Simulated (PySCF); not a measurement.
# Dimethyldichlorosilane (C2H6Cl2Si): NMR shifts at several levels of theory

How much do the NMR shifts of Dimethyldichlorosilane (C2H6Cl2Si) (`C[Si](C)(Cl)Cl`) depend on the level of theory, and what does each level cost?

Computed with PySCF 2.14.0, with density-fitted response routines of our own, on a single molecule in the gas phase. Atoms are numbered from 0 throughout.

**Experimental background.**

From U. Herzog, Habilitationsschrift, TU Bergakademie Freiberg, 2002/2003, for a solution: ²⁹Si shift of Si1 against TMS 32 ppm.

The runs below are set against these values where they give the same quantity.

## Step 1: The molecule as given

11 atoms, charge 0, multiplicity 1; geometry from: GFN2-xTB.

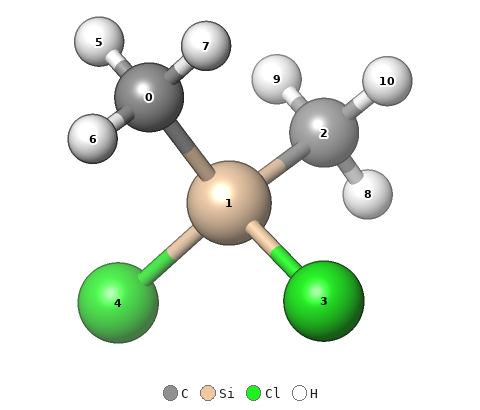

As it starts; carbon grey, silicon light orange, chlorine green, hydrogen white, atoms numbered.

## Step 2: Relaxing the molecule at PBE0-D3(BJ)/def2-SVP

The job: settings as JSON, then the geometry in Å.

```
{"job": {"xc": "PBE0", "basis": "def2-SVP", "d3": "d3bj", "grid": 1, "kind": "geom"}, "charge": 0, "multiplicity": 1}
C      1.484790    -0.561450    -0.366310
Si     0.042840     0.657750    -0.141100
C     -1.527700    -0.192270     0.511630
Cl     0.603570     2.109140     1.168150
Cl    -0.382570     1.534290    -1.925800
H      1.216580    -1.370780    -1.038800
H      2.360490    -0.067790    -0.779770
H      1.776510    -1.002870     0.581950
H     -2.344860     0.516710     0.612310
H     -1.858710    -0.977740    -0.160520
H     -1.360100    -0.639650     1.486340
```

Output:

```text
step   0  E = -1288.89952461  max force = 0.034450
step   1  E = -1288.90279541  max force = 0.009457
step   2  E = -1288.90298854  max force = 0.002246
step   3  E = -1288.90301565  max force = 0.000397
step   4  E = -1288.90301567  max force = 0.001170
step   5  E = -1288.90301686  max force = 0.000883
step   6  E = -1288.90301767  max force = 0.000182
optimisation converged
```

Wall time 32 s (1 thread, shared host).

Step by step:

| step | energy from step 0 (eV) | largest force component (eV/Å) |
| --- | --- | --- |
| 0 | 0.0000 | 1.7715 |
| 1 | -0.0890 | 0.4863 |
| 2 | -0.0943 | 0.1155 |
| 3 | -0.0950 | 0.0204 |
| 4 | -0.0950 | 0.0602 |
| 5 | -0.0950 | 0.0454 |
| 6 | -0.0951 | 0.0094 |

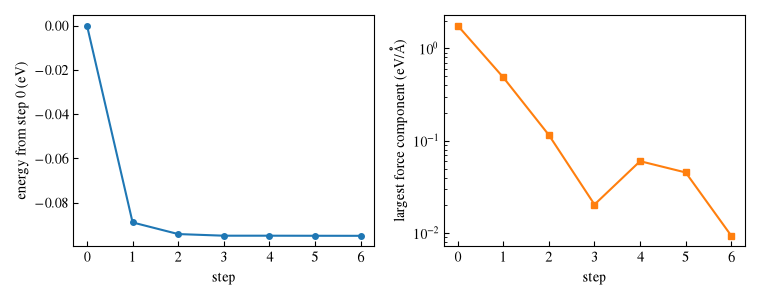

Energy and force, step by step.

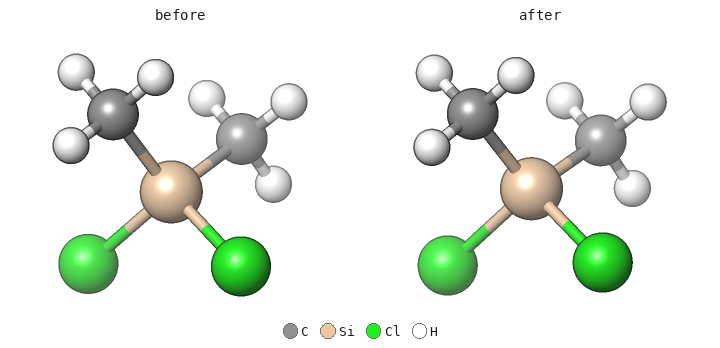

Before and after, at one scale.

Close pairs (by a distance rule), those that changed most:

| bond | before (Å) | after (Å) | change (Å) |
| --- | --- | --- | --- |
| C0–Si1 | 1.902 | 1.857 | -0.045 |
| Si1–C2 | 1.901 | 1.857 | -0.044 |
| Si1–Cl4 | 2.033 | 2.073 | +0.039 |
| Si1–Cl3 | 2.033 | 2.072 | +0.039 |
| C2–H10 | 1.085 | 1.101 | +0.015 |
| C2–H9 | 1.086 | 1.101 | +0.015 |
| C0–H7 | 1.086 | 1.101 | +0.015 |
| C0–H5 | 1.086 | 1.101 | +0.015 |

The final coordinates are the input of the step that follows.

| at the end point | value |
| --- | --- |
| rotational constants (GHz, main isotopes) | 2.550, 1.806, 1.601 |
| dipole moment (D) | 2.49 |

## Step 3: Nuclear shieldings: HF/pcSseg-2

The job: settings as JSON, then the geometry in Å.

```
{"job": {"kind": "nmr", "xc": "HF", "basis": "pcSseg-2", "pop": false}, "charge": 0, "multiplicity": 1}
C      1.458250    -0.575659    -0.373541
Si     0.047339     0.605201    -0.121481
C     -1.518574    -0.174610     0.502643
Cl     0.646983     2.053304     1.233859
Cl    -0.350743     1.557799    -1.918646
H      1.177420    -1.368787    -1.083329
H      2.334314    -0.043803    -0.772613
H      1.739447    -1.041324     0.583583
H     -2.309783     0.581874     0.608465
H     -1.867667    -0.949788    -0.196775
H     -1.346146    -0.638867     1.485915
```

With the program's defaults for keys left out, this is: GIAO HF/pcSseg-2 NMR shielding, non-relativistic, gas phase.

Output:

```text
final grid: 90072 points
cycle   1  E = -1287.3154179114  dE =  4.763e-01  |g| = 4.355e-01  |ddm| = 2.218e+00
cycle   2  E = -1287.3692805703  dE = -5.386e-02  |g| = 2.125e-01  |ddm| = 5.808e-01
cycle   3  E = -1287.3799828549  dE = -1.070e-02  |g| = 4.991e-02  |ddm| = 2.025e-01
cycle   4  E = -1287.3809850881  dE = -1.002e-03  |g| = 8.518e-03  |ddm| = 6.376e-02
cycle   5  E = -1287.3810280085  dE = -4.292e-05  |g| = 2.428e-03  |ddm| = 1.646e-02
cycle   6  E = -1287.3810313979  dE = -3.389e-06  |g| = 8.555e-04  |ddm| = 4.720e-03
cycle   7  E = -1287.3810318518  dE = -4.540e-07  |g| = 2.265e-04  |ddm| = 1.865e-03
cycle   8  E = -1287.3810318932  dE = -4.137e-08  |g| = 4.018e-05  |ddm| = 6.408e-04
cycle   9  E = -1287.3810318943  dE = -1.129e-09  |g| = 1.160e-05  |ddm| = 9.714e-05
cycle  10  E = -1287.3810318944  dE = -6.412e-11  |g| = 3.003e-06  |ddm| = 2.321e-05
converged SCF energy = -1287.3810318944

GIAO shielding tensors (ppm)
atom      isotropic    diamagn.    paramagn.     s11        s22        s33       span
  0 C      185.646     243.863     -58.217    178.132    184.242    194.563     16.431
  1 Si     349.968     872.596    -522.628    328.777    336.574    384.553     55.776
  2 C      185.732     243.840     -58.108    178.223    184.368    194.604     16.382
  3 Cl     925.830    1148.543    -222.713    832.352    910.698   1034.441    202.089
  4 Cl     926.162    1148.501    -222.339    835.190    908.539   1034.756    199.566
  5 H       31.219      30.569       0.650     27.018     28.552     38.087     11.069
  6 H       30.908      29.298       1.610     26.932     28.730     37.060     10.128
  7 H       31.220      30.562       0.659     26.973     28.676     38.012     11.039
  8 H       30.903      29.277       1.627     26.919     28.700     37.091     10.172
  9 H       31.218      30.558       0.660     27.010     28.570     38.074     11.065
 10 H       31.217      30.562       0.655     26.977     28.656     38.019     11.043
```

Run time: 21 s. Hardware: 1 thread, shared host.

Shifts follow as δ = σ(reference) − σ, with reference shieldings (ppm) from runs at the same level and on the same kind of geometry: ¹H TMS 31.68, ¹³C TMS 191.5, ²⁹Si TMS 383.0, ³⁵Cl HCl 945. The references are single molecules in the gas phase. Atoms listed in one row are averaged.

| atoms | environment | σ (ppm) | δ (ppm) | measured |
| --- | --- | --- | --- | --- |
| C0, C2 | methyl carbon bonded to Si | 185.7 | 5.8 | – |
| H5, H6, H7, H8, H9, H10 | hydrogen on a methyl carbon bonded to Si | 31.11 | 0.57 | – |
| Si1 | silicon bonded to 2 C, 2 Cl | 350.0 | 33.0 | 32.0 |
| Cl3, Cl4 | chlorine bonded to Si | 926 | 19 | – |

Sources of the measured values: solution; U. Herzog, Habilitationsschrift, TU Bergakademie Freiberg, 2002/2003, against TMS.

## Step 4: Shielding tensors: LDA/pcSseg-2

Same as in step 3 but for these lines:

```diff
@@ -1,2 +1,2 @@
-{"job": {"kind": "nmr", "xc": "HF", "basis": "pcSseg-2", "pop": false}, "charge": 0, "multiplicity": 1}
+{"job": {"kind": "nmr", "xc": "LDA", "basis": "pcSseg-2", "pop": false}, "charge": 0, "multiplicity": 1}
 C      1.458250    -0.575659    -0.373541
```

Method: GIAO LDA/pcSseg-2 NMR shielding, non-relativistic, gas phase.

Output:

```text
coarse grid: 10768 points
cycle   1  E = -1284.9745530269  dE =  1.994e-01  |g| = 6.976e-01  |ddm| = 2.427e+00
cycle   2  E = -1284.8365237260  dE =  1.380e-01  |g| = 9.924e-01  |ddm| = 1.169e+00
cycle   3  E = -1285.0873279291  dE = -2.508e-01  |g| = 8.444e-02  |ddm| = 7.511e-01
cycle   4  E = -1285.0887147038  dE = -1.387e-03  |g| = 5.419e-02  |ddm| = 1.331e-01
cycle   5  E = -1285.0893135170  dE = -5.988e-04  |g| = 8.344e-03  |ddm| = 5.231e-02
cycle   6  E = -1285.0893251707  dE = -1.165e-05  |g| = 4.844e-03  |ddm| = 1.202e-02
cycle   7  E = -1285.0893313356  dE = -6.165e-06  |g| = 3.200e-04  |ddm| = 4.679e-03
final grid: 90072 points
cycle   8  E = -1285.0815747236  dE = -6.150e-05  |g| = 4.405e-03  |ddm| = 2.260e-02
cycle   9  E = -1285.0815670621  dE =  7.662e-06  |g| = 6.826e-03  |ddm| = 6.847e-03
cycle  10  E = -1285.0815787658  dE = -1.170e-05  |g| = 8.382e-04  |ddm| = 5.040e-03
cycle  11  E = -1285.0815788988  dE = -1.330e-07  |g| = 2.852e-04  |ddm| = 9.940e-04
cycle  12  E = -1285.0815789178  dE = -1.900e-08  |g| = 4.568e-05  |ddm| = 2.755e-04
cycle  13  E = -1285.0815789182  dE = -3.761e-10  |g| = 1.519e-05  |ddm| = 5.744e-05
converged SCF energy = -1285.0815789182

GIAO shielding tensors (ppm)
atom      isotropic    diamagn.    paramagn.     s11        s22        s33       span
  0 C      170.997     248.222     -77.225    158.539    166.602    187.850     29.311
  1 Si     248.691     876.437    -627.746    239.470    242.322    264.281     24.811
  2 C      171.097     248.192     -77.095    158.625    166.754    187.911     29.286
  3 Cl     798.870    1148.240    -349.370    671.219    778.909    946.483    275.264
  4 Cl     799.509    1148.204    -348.695    675.596    776.226    946.706    271.110
  5 H       30.224      30.050       0.174     26.363     27.826     36.482     10.119
  6 H       29.922      29.218       0.704     26.380     27.984     35.401      9.020
  7 H       30.225      30.052       0.174     26.329     27.939     36.408     10.079
  8 H       29.919      29.196       0.723     26.367     27.955     35.434      9.067
  9 H       30.224      30.040       0.185     26.357     27.846     36.470     10.113
 10 H       30.223      30.047       0.175     26.331     27.922     36.415     10.084
```

It took 37 s on 1 thread, shared host.

Key values: δ C0 9.2, Si1 54.4, Cl3 143, H5 0.65 ppm (means over like atoms).

## Step 5: Shielding tensors: PBE/pcSseg-2

Same as in step 4 but for these lines:

```diff
@@ -1,2 +1,2 @@
-{"job": {"kind": "nmr", "xc": "LDA", "basis": "pcSseg-2", "pop": false}, "charge": 0, "multiplicity": 1}
+{"job": {"kind": "nmr", "xc": "PBE", "basis": "pcSseg-2", "pop": false}, "charge": 0, "multiplicity": 1}
 C      1.458250    -0.575659    -0.373541
```

With the program's defaults for keys left out, this is: GIAO PBE/pcSseg-2 NMR shielding, non-relativistic, gas phase.

Output:

```text
coarse grid: 10768 points
cycle   1  E = -1289.1863337807  dE =  2.065e-01  |g| = 6.641e-01  |ddm| = 2.387e+00
cycle   2  E = -1289.0720003363  dE =  1.143e-01  |g| = 9.284e-01  |ddm| = 1.156e+00
cycle   3  E = -1289.2928687045  dE = -2.209e-01  |g| = 7.205e-02  |ddm| = 7.192e-01
cycle   4  E = -1289.2939402879  dE = -1.072e-03  |g| = 4.231e-02  |ddm| = 1.131e-01
cycle   5  E = -1289.2943094596  dE = -3.692e-04  |g| = 6.359e-03  |ddm| = 4.107e-02
cycle   6  E = -1289.2943146823  dE = -5.223e-06  |g| = 4.234e-03  |ddm| = 9.524e-03
cycle   7  E = -1289.2943194860  dE = -4.804e-06  |g| = 3.167e-04  |ddm| = 4.112e-03
final grid: 90072 points
cycle   8  E = -1289.3111699595  dE = -1.084e-04  |g| = 1.193e-02  |ddm| = 2.907e-02
cycle   9  E = -1289.3111289812  dE =  4.098e-05  |g| = 1.654e-02  |ddm| = 1.744e-02
cycle  10  E = -1289.3111968364  dE = -6.786e-05  |g| = 2.486e-03  |ddm| = 1.219e-02
cycle  11  E = -1289.3111979956  dE = -1.159e-06  |g| = 7.707e-04  |ddm| = 2.694e-03
cycle  12  E = -1289.3111981426  dE = -1.470e-07  |g| = 1.295e-04  |ddm| = 7.974e-04
cycle  13  E = -1289.3111981460  dE = -3.444e-09  |g| = 3.946e-05  |ddm| = 1.606e-04
cycle  14  E = -1289.3111981464  dE = -3.954e-10  |g| = 6.862e-06  |ddm| = 4.270e-05
converged SCF energy = -1289.3111981464

GIAO shielding tensors (ppm)
atom      isotropic    diamagn.    paramagn.     s11        s22        s33       span
  0 C      170.908     246.905     -75.997    159.927    167.337    185.460     25.533
  1 Si     275.712     876.264    -600.552    266.365    270.036    290.734     24.369
  2 C      171.001     246.876     -75.874    160.011    167.476    185.517     25.506
  3 Cl     826.008    1148.600    -322.592    706.242    805.235    966.546    260.305
  4 Cl     826.526    1148.561    -322.036    710.206    802.613    966.758    256.553
  5 H       30.651      30.357       0.294     26.882     28.309     36.761      9.879
  6 H       30.356      29.282       1.074     26.905     28.487     35.677      8.772
  7 H       30.652      30.350       0.302     26.844     28.425     36.686      9.842
  8 H       30.353      29.262       1.091     26.892     28.459     35.709      8.818
  9 H       30.651      30.345       0.306     26.875     28.329     36.749      9.874
 10 H       30.649      30.347       0.302     26.847     28.407     36.694      9.847
```

It took 46 s on 1 thread, shared host.

Key values: δ C0 8.4, Si1 47.7, Cl3 108, H5 0.63 ppm (means over like atoms).

## Step 6: Shielding tensors: BLYP/pcSseg-2

Same as in step 5 but for these lines:

```diff
@@ -1,2 +1,2 @@
-{"job": {"kind": "nmr", "xc": "PBE", "basis": "pcSseg-2", "pop": false}, "charge": 0, "multiplicity": 1}
+{"job": {"kind": "nmr", "xc": "BLYP", "basis": "pcSseg-2", "pop": false}, "charge": 0, "multiplicity": 1}
 C      1.458250    -0.575659    -0.373541
```

Method: GIAO BLYP/pcSseg-2 NMR shielding, non-relativistic, gas phase.

Output:

```text
coarse grid: 10768 points
cycle   1  E = -1289.7569736090  dE =  2.115e-01  |g| = 7.097e-01  |ddm| = 2.376e+00
cycle   2  E = -1289.6138563500  dE =  1.431e-01  |g| = 1.015e+00  |ddm| = 1.268e+00
cycle   3  E = -1289.8786675319  dE = -2.648e-01  |g| = 7.046e-02  |ddm| = 7.990e-01
cycle   4  E = -1289.8795732273  dE = -9.057e-04  |g| = 4.647e-02  |ddm| = 1.148e-01
cycle   5  E = -1289.8800309079  dE = -4.577e-04  |g| = 6.104e-03  |ddm| = 4.411e-02
cycle   6  E = -1289.8800338564  dE = -2.949e-06  |g| = 4.527e-03  |ddm| = 9.286e-03
cycle   7  E = -1289.8800394245  dE = -5.568e-06  |g| = 3.226e-04  |ddm| = 4.446e-03
final grid: 90072 points
cycle   8  E = -1289.8935624869  dE = -7.576e-05  |g| = 8.781e-03  |ddm| = 2.627e-02
cycle   9  E = -1289.8935231854  dE =  3.930e-05  |g| = 1.492e-02  |ddm| = 1.668e-02
cycle  10  E = -1289.8935808416  dE = -5.766e-05  |g| = 1.133e-03  |ddm| = 1.182e-02
cycle  11  E = -1289.8935810532  dE = -2.116e-07  |g| = 5.415e-04  |ddm| = 1.499e-03
cycle  12  E = -1289.8935811246  dE = -7.142e-08  |g| = 1.053e-04  |ddm| = 5.314e-04
cycle  13  E = -1289.8935811267  dE = -2.080e-09  |g| = 1.752e-05  |ddm| = 1.074e-04
cycle  14  E = -1289.8935811268  dE = -6.708e-11  |g| = 6.707e-06  |ddm| = 2.542e-05
converged SCF energy = -1289.8935811268

GIAO shielding tensors (ppm)
atom      isotropic    diamagn.    paramagn.     s11        s22        s33       span
  0 C      166.496     244.894     -78.398    155.451    162.748    181.289     25.838
  1 Si     263.015     875.529    -612.514    253.247    257.740    278.060     24.813
  2 C      166.594     244.873     -78.278    155.545    162.892    181.345     25.800
  3 Cl     821.251    1148.869    -327.618    697.484    795.395    970.876    273.392
  4 Cl     821.734    1148.829    -327.095    701.519    792.572    971.112    269.593
  5 H       30.852      30.593       0.259     27.252     28.613     36.692      9.440
  6 H       30.563      29.600       0.963     27.301     28.800     35.587      8.286
  7 H       30.853      30.586       0.267     27.210     28.733     36.616      9.406
  8 H       30.560      29.582       0.978     27.288     28.771     35.620      8.332
  9 H       30.852      30.581       0.271     27.244     28.633     36.679      9.435
 10 H       30.850      30.583       0.267     27.213     28.714     36.623      9.410
```

Wall time 46 s (1 thread, shared host).

This run: δ C0 8.5, Si1 46.6, Cl3 99, H5 0.62 ppm (means over like atoms).

## Step 7: Nuclear shieldings: BP86/pcSseg-2

Same as in step 6 but for these lines:

```diff
@@ -1,2 +1,2 @@
-{"job": {"kind": "nmr", "xc": "BLYP", "basis": "pcSseg-2", "pop": false}, "charge": 0, "multiplicity": 1}
+{"job": {"kind": "nmr", "xc": "BP86", "basis": "pcSseg-2", "pop": false}, "charge": 0, "multiplicity": 1}
 C      1.458250    -0.575659    -0.373541
```

Level: GIAO BP86/pcSseg-2 NMR shielding, non-relativistic, gas phase.

Output:

```text
coarse grid: 10768 points
cycle   1  E = -1289.9462738517  dE =  2.067e-01  |g| = 6.605e-01  |ddm| = 2.380e+00
cycle   2  E = -1289.8396499526  dE =  1.066e-01  |g| = 9.165e-01  |ddm| = 1.124e+00
cycle   3  E = -1290.0516916444  dE = -2.120e-01  |g| = 6.827e-02  |ddm| = 6.941e-01
cycle   4  E = -1290.0526432358  dE = -9.516e-04  |g| = 3.947e-02  |ddm| = 1.061e-01
cycle   5  E = -1290.0529642808  dE = -3.210e-04  |g| = 4.149e-03  |ddm| = 3.719e-02
cycle   6  E = -1290.0529648616  dE = -5.808e-07  |g| = 3.513e-03  |ddm| = 6.640e-03
cycle   7  E = -1290.0529681883  dE = -3.327e-06  |g| = 3.077e-04  |ddm| = 3.418e-03
final grid: 90072 points
cycle   8  E = -1290.0656431743  dE = -9.347e-05  |g| = 9.033e-03  |ddm| = 2.534e-02
cycle   9  E = -1290.0656339556  dE =  9.219e-06  |g| = 9.273e-03  |ddm| = 1.024e-02
cycle  10  E = -1290.0656519041  dE = -1.795e-05  |g| = 2.232e-03  |ddm| = 7.044e-03
cycle  11  E = -1290.0656529517  dE = -1.048e-06  |g| = 4.941e-04  |ddm| = 1.737e-03
cycle  12  E = -1290.0656529475  dE =  4.187e-09  |g| = 1.039e-04  |ddm| = 5.606e-04
cycle  13  E = -1290.0656529496  dE = -2.134e-09  |g| = 3.626e-05  |ddm| = 1.178e-04
cycle  14  E = -1290.0656529500  dE = -3.433e-10  |g| = 6.907e-06  |ddm| = 3.978e-05
converged SCF energy = -1290.0656529500

GIAO shielding tensors (ppm)
atom      isotropic    diamagn.    paramagn.     s11        s22        s33       span
  0 C      170.650     247.022     -76.372    159.852    167.162    184.936     25.085
  1 Si     274.138     876.405    -602.267    264.556    268.464    289.393     24.837
  2 C      170.744     246.995     -76.251    159.937    167.303    184.991     25.055
  3 Cl     826.195    1148.755    -322.561    705.839    805.241    967.505    261.666
  4 Cl     826.699    1148.717    -322.018    709.737    802.637    967.722    257.986
  5 H       30.704      30.422       0.281     26.953     28.383     36.775      9.821
  6 H       30.411      29.374       1.036     26.980     28.564     35.688      8.707
  7 H       30.705      30.417       0.288     26.915     28.500     36.700      9.785
  8 H       30.408      29.354       1.053     26.967     28.535     35.720      8.753
  9 H       30.704      30.410       0.293     26.947     28.402     36.762      9.816
 10 H       30.702      30.415       0.288     26.918     28.482     36.707      9.789
```

Run time: 46 s. Hardware: 1 thread, shared host.

In short: δ C0 8.5, Si1 47.9, Cl3 104, H5 0.63 ppm (means over like atoms).

## Step 8: Nuclear shieldings: OPBE/pcSseg-2

Same as in step 7 but for these lines:

```diff
@@ -1,2 +1,2 @@
-{"job": {"kind": "nmr", "xc": "BP86", "basis": "pcSseg-2", "pop": false}, "charge": 0, "multiplicity": 1}
+{"job": {"kind": "nmr", "xc": "OPBE", "basis": "pcSseg-2", "pop": false}, "charge": 0, "multiplicity": 1}
 C      1.458250    -0.575659    -0.373541
```

Level: GIAO OPBE/pcSseg-2 NMR shielding, non-relativistic, gas phase.

Output:

```text
coarse grid: 10768 points
cycle   1  E = -1289.7336916963  dE =  1.830e-01  |g| = 5.961e-01  |ddm| = 2.426e+00
cycle   2  E = -1289.6658755213  dE =  6.782e-02  |g| = 7.902e-01  |ddm| = 1.106e+00
cycle   3  E = -1289.8245917891  dE = -1.587e-01  |g| = 6.271e-02  |ddm| = 6.394e-01
cycle   4  E = -1289.8254748378  dE = -8.830e-04  |g| = 2.998e-02  |ddm| = 9.327e-02
cycle   5  E = -1289.8256637320  dE = -1.889e-04  |g| = 3.005e-03  |ddm| = 2.863e-02
cycle   6  E = -1289.8256638711  dE = -1.391e-07  |g| = 2.669e-03  |ddm| = 5.296e-03
final grid: 90072 points
cycle   7  E = -1289.8261784464  dE = -3.237e-04  |g| = 3.108e-02  |ddm| = 7.255e-02
cycle   8  E = -1289.8260939953  dE =  8.445e-05  |g| = 3.182e-02  |ddm| = 4.923e-02
cycle   9  E = -1289.8262820175  dE = -1.880e-04  |g| = 7.987e-03  |ddm| = 3.477e-02
cycle  10  E = -1289.8262980502  dE = -1.603e-05  |g| = 1.467e-03  |ddm| = 8.027e-03
cycle  11  E = -1289.8262986071  dE = -5.569e-07  |g| = 1.940e-04  |ddm| = 1.331e-03
cycle  12  E = -1289.8262986140  dE = -6.896e-09  |g| = 8.904e-05  |ddm| = 2.281e-04
cycle  13  E = -1289.8262986161  dE = -2.080e-09  |g| = 1.721e-05  |ddm| = 9.115e-05
cycle  14  E = -1289.8262986162  dE = -6.867e-11  |g| = 4.063e-06  |ddm| = 1.955e-05
converged SCF energy = -1289.8262986162

GIAO shielding tensors (ppm)
atom      isotropic    diamagn.    paramagn.     s11        s22        s33       span
  0 C      176.852     248.368     -71.516    167.180    174.156    189.220     22.040
  1 Si     312.156     877.294    -565.138    302.608    306.058    327.801     25.192
  2 C      176.932     248.332     -71.400    167.253    174.266    189.276     22.023
  3 Cl     854.933    1149.217    -294.284    744.660    838.227    981.912    237.252
  4 Cl     855.366    1149.178    -293.811    748.107    835.811    982.181    234.073
  5 H       30.674      30.170       0.504     26.751     28.242     37.029     10.279
  6 H       30.372      28.712       1.660     26.718     28.424     35.973      9.255
  7 H       30.674      30.145       0.529     26.712     28.354     36.956     10.244
  8 H       30.369      28.694       1.675     26.707     28.395     36.005      9.298
  9 H       30.673      30.154       0.520     26.743     28.260     37.017     10.274
 10 H       30.671      30.146       0.525     26.715     28.337     36.963     10.249
```

Wall time 46 s (1 thread, shared host).

In short: δ C0 7.5, Si1 43.4, Cl3 89, H5 0.63 ppm (means over like atoms).

[end of part 1 of 2]
